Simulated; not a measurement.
**Single-point calculation of HfBe5 (charge −0.1)**

HfBe5 (P6/mmm, 6 atoms in the cell, total charge −0.1), computed with DFT PBE, scalar-relativistic, plane waves, PAW, no spin polarisation.

The structure derives from a Materials Project entry.

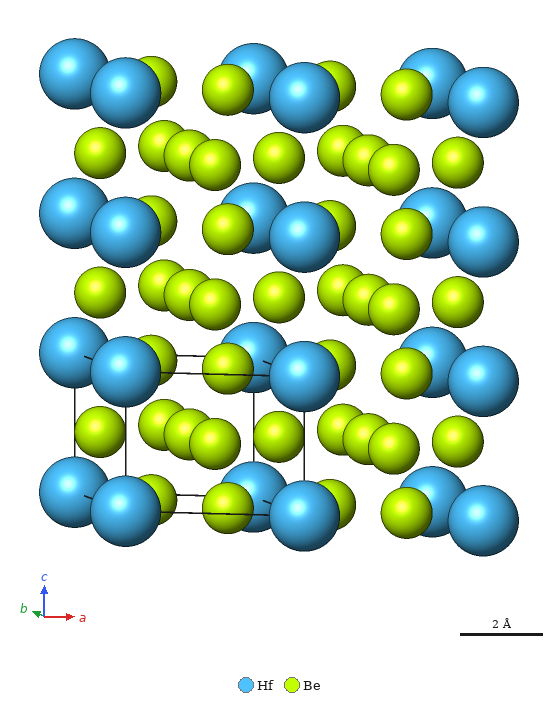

The structure (spheres-only view of the cell of the calculation, repeated 2 × 1 × 3, seen slightly off an axis). An atom can appear more than once, as a periodic image.

The input
```yaml
crystal:
  lattice:
    - [4.5194023444, 0.0, 0.0]
    - [-2.2597011722, 3.9139172402, 0.0]
    - [0.0, 0.0, 3.43969043]
  atoms:
    - { symbol: Hf, position: [0.0, 0.0, 0.0] }
    - { symbol: Be, position: [0.33333333, 0.66666667, 0.0] }
    - { symbol: Be, position: [0.66666667, 0.33333333, 0.0] }
    - { symbol: Be, position: [0.5, 0.0, 0.5] }
    - { symbol: Be, position: [0.5, 0.5, 0.5] }
    - { symbol: Be, position: [0.0, 0.5, 0.5] }
total_charge: -0.1
basis:
  ecutwfc: 420
  fft_grid_basis: typed
kpoints:
  mp_grid: { grid: [9, 9, 10] }
hamiltonian:
  xc: pbe
  pseudopotentials: { kind: paw }
scf:
  occupations: { method: gaussian, width: 0.05 }
output:
  forces: true
  stress: true
  eigenvalues: true
  bader: true
  write_density: true
  volumetric_format: npy
```

Run on 2 threads of Intel Xeon @ 2.50GHz (Skylake/Cascade Lake), 189 GiB of memory available, shared host.

Command:
```bash
dft run input.yaml --threads 2 --pin off --max-ram 4096MiB --backend cpu --events-out ev --progress --plain --runs-dir out
```

Log
```
Engine: dft, x86_64-unknown-linux-gnu
Pseudopotentials: kind: paw
Pseudopotential: Hf, paw, valence charge 26, recommended cutoff 420 eV (normal), Hf.paw
Pseudopotential: Be, paw, valence charge 2, recommended cutoff 420 eV (normal), Be.paw
Functional definition: PBE
  parameter kappa = 0.804
  parameter beta = 0.06672455060314922
  exchange = pbe_x(kappa = kappa, mu = beta*pi^2/3)
  correlation = pbe_c(beta = beta)
Crystal: 6 atoms, lattice volume = 60.843 Å³
Basis set: ecut = 420 eV, 1217 PW (Γ), exchange–correlation on 64×64×48 points (8 copies of the dense FFT grid, shifted against one another)
Bands: 25, of which v1, the nominal top of the filled ones, is band 18 counted from 1 (17 counted from 0)
Symmetry: 24 space group operations
Space group: P6/mmm (ITA 191), of the structure as read, at distance tolerance 3.9e-5 Å
k-points: 72 of 810
Non-local potential: Hf, projectors of the file, l = 0: 3, l = 1: 2, l = 2: 2, l = 3: 3
Non-local potential: Be, projectors of the file, l = 0: 2, l = 1: 2, l = 2: 1
PAW form: soft (Blöchl's): semilocal exchange-correlation on the pseudo side does not see the compensation charge
PAW one-centre angular grid: Hf, 590 points (default); XC on 64 Gauss nodes
PAW one-centre angular grid: Be, 110 points (default); XC on 64 Gauss nodes
Initial density: superposition of atomic densities (neutral atoms scaled as one to the charged cell's electrons: chi_scale 0, normalization atom), corrected by the library's trained network
Initial wavefunctions: pseudopotential atomic-orbital guess
Functional: x = pbe(κ = 0.804, μ = 0.2195149727645171), c = pbe(β = 0.06672455060314922)
SCF iter   1: F=—  HF=-16185.411732 eV  |F-HF|=—  |Δ(HF+E_count)|=         —  Δρ=1.30e-2  dr2=1.97e-1  ethr=1.77e-3  ⟨swp⟩=6.0  Hψ=8283  notcnv=0
preconditioner: auto → Kerker (q_TF=auto, 2.501 Å⁻¹)  [metal: Δε(μ)=0.008 eV  Ē_g=11.393 eV  σ=0.050 eV  W_gap=0.09  n_scr=20 (ndim 8)  ℏωp=25.2 eV  f_vac=0.000  D(μ)=2.59/eV (n_scr^D=20)]
SCF iter   2: F=—  HF=-16185.363231 eV  |F-HF|=—  |Δ(HF+E_count)|=   4.85e-2  Δρ=5.20e-3  dr2=3.72e-2  ethr=5.46e-4  ⟨swp⟩=3.0  Hψ=3787  notcnv=0  defer=140
SCF iter   3: F=—  HF=-16185.351193 eV  |F-HF|=—  |Δ(HF+E_count)|=   1.20e-2  Δρ=2.19e-3  dr2=4.60e-3  ethr=1.03e-4  ⟨swp⟩=2.0  Hψ=2980  notcnv=0  defer=140
SCF iter   4: F=—  HF=-16185.348623 eV  |F-HF|=—  |Δ(HF+E_count)|=   2.57e-3  Δρ=6.73e-4  dr2=1.62e-4  ethr=1.28e-5  ⟨swp⟩=2.0  Hψ=3033  notcnv=0  defer=140
SCF iter   5: F=—  HF=-16185.349264 eV  |F-HF|=—  |Δ(HF+E_count)|=   6.41e-4  Δρ=1.93e-4  dr2=4.76e-5  ethr=4.50e-7  ⟨swp⟩=2.0  Hψ=2955  notcnv=0  defer=140
SCF iter   6: F=—  HF=-16185.349325 eV  |F-HF|=—  |Δ(HF+E_count)|=   6.10e-5  Δρ=4.06e-5  dr2=1.42e-6  ethr=1.32e-7  ⟨swp⟩=2.0  Hψ=2742  notcnv=0  defer=140
SCF iter   7: F=-16185.349324 eV  HF=-16185.349324 eV  |F-HF|=6.75e-8  |Δ(HF+E_count)|=   6.02e-7  Δρ=9.86e-6  dr2=5.98e-8  ethr=2.77e-10  ⟨swp⟩=7.3  Hψ=8937  notcnv=0
SCF 1 converged in 7 iterations: F = -16185.349324 eV  dr2 = 5.98e-8
  greatest PAW one-centre occupation: 0.998 electrons in one spin orbital (limit 2), on the Hf atom at site 0 (counted from 0), in its partial waves of l = 0
```

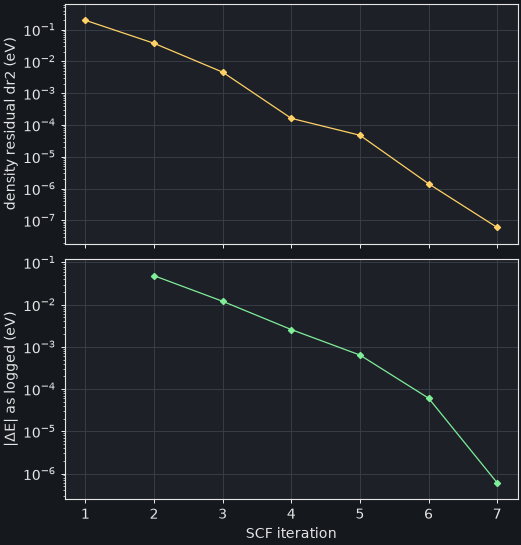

Convergence of the self-consistent field: density residual dr2 and size of the energy change against the SCF iteration. The residual falls at every step.

```
SCF converged after 7 iterations
Free energy (F): -16185.349324 eV
Harris-Foulkes:  -16185.349324 eV  (|F-HF|=6.75e-8)
Internal energy: -16185.346598 eV  (E = F + TS)
E sigma→0 (E₀):  -16185.347961 eV
Entropy (-TS):   -0.002726 eV (-0.454 meV/atom)
Fermi energy:    11.917559 eV
--- Per-component energies (eV) ---
  E_band       = -86.027793
  E_kinetic    = 529.173436
  E_local      = -6857.029797  (includes V_loc(G=0)·N_el)
  E_nonlocal   = -1221.232318
  E_hartree    = 3209.158229
  E_xc         = -399.870701
  E_vxc        = -371.492666  (∫ρ·V_xc dr)
  E_paw        = -7225.439107  (= ΣΔE_a)
  E_vpaw       = 1416.242617  (= ΣTr[D̂ρ^β])
  E_aug_tail   = -0.000004  (compensation charges beyond the density's cutoff)
  E_ewald      = -4220.106336
  E_smearing   = -0.002726  (= −TS)
  E_closure    = 0.000000  (closes the sum)
  E_deformation_potential = -2.134168  (in the stress; not in F)
  Σ components = -16185.349324   (vs F -16185.349324, Δ=0.00e0)
--- Forces (eV/Å), atoms counted from 1 ---
  atom   1  Hf     0.00000000    -0.00000000     0.00000000
  atom   2  Be    -0.00000000     0.00000000     0.00000000
  atom   3  Be    -0.00000000    -0.00000000     0.00000000
  atom   4  Be     0.00000000    -0.00000000     0.00000000
  atom   5  Be     0.00000000     0.00000000     0.00000000
  atom   6  Be     0.00000000     0.00000000     0.00000000
  max |Σ_I F_I| component: 1.39e-17 eV/Å
--- Stress (GPa, compression-positive) ---
       -1.540809       0.000000       0.000000
       -0.000000      -1.540809       0.000000
        0.000000       0.000000      -2.879638
  P = ⅓ Tr σ = -1.9871 GPa (-19.871 kbar)
--- Band table (eV; the first three rows and the last of 72) ---
  k-point 0: bands = ["-49.6093", "-18.3474", "-18.3474", "-18.1438", "0.3976", "0.4101", "0.4154", "0.4154", "0.4200", "0.4200", "0.4328", "2.3330", "8.4032", "8.4315", "8.4315", "10.4310", "10.8011", "11.0366", "11.0366", "14.8151", "14.8151", "16.4672", "17.4523", "18.3823", "18.3823"]
  k-point 1: bands = ["-49.6087", "-18.3453", "-18.3453", "-18.1626", "0.3979", "0.4101", "0.4169", "0.4169", "0.4195", "0.4195", "0.4306", "2.4440", "8.4277", "8.4713", "8.4713", "9.5499", "10.9147", "10.9147", "11.5298", "14.9075", "14.9075", "16.9685", "17.1256", "17.9478", "17.9478"]
  k-point 2: bands = ["-49.6070", "-18.3397", "-18.3397", "-18.2115", "0.3986", "0.4103", "0.4180", "0.4180", "0.4210", "0.4210", "0.4249", "2.7702", "8.3489", "8.4943", "8.5799", "8.5799", "10.6178", "10.6178", "12.5237", "15.1575", "15.1575", "16.4350", "17.0963", "17.0963", "18.1054"]
  k-point 71: bands = ["-49.6026", "-18.3387", "-18.3387", "-18.3353", "0.4031", "0.4037", "0.4135", "0.4135", "0.4151", "0.4297", "0.4297", "6.2577", "6.2577", "7.3602", "7.3602", "8.2223", "9.5852", "12.4818", "12.4818", "13.3200", "13.3200", "17.2534", "18.4228", "19.6510", "19.6510"]
--- Bader charges: 6 sites ---
  site symbol  charge [e]  shift [e]
     0     Hf      1.1906     0.0000
     1     Be     -1.3087     0.0052
     2     Be     -1.3087     0.0052
     3     Be      0.4423     0.0035
     4     Be      0.4422     0.0035
     5     Be      0.4423     0.0035
  estimated error of the sums over rays = 1.4e-3 e
```

Key numbers

| quantity | value |
| --- | --- |
| outcome | converged |
| space group (tolerance 0.01 Å) | P6/mmm (191) |
| electrons treated | 36.100 |
| free energy | −16185.3493 eV |
| Fermi energy | 11.918 eV |
| gap on the k-point mesh | none (metallic) |
| pressure | −1.99 GPa |
| largest force (length of the vector) | under 0.001 eV/Å |
| wall time | 1.8 min (CPU time 3.6 min) |
| peak memory | 0.42 GiB |

Notes

The cell is charged and computed with a neutralising background, so its energy and pressure depend on the cell and aren't those of a real crystal. Spin–orbit coupling is left out, which matters for Hf.
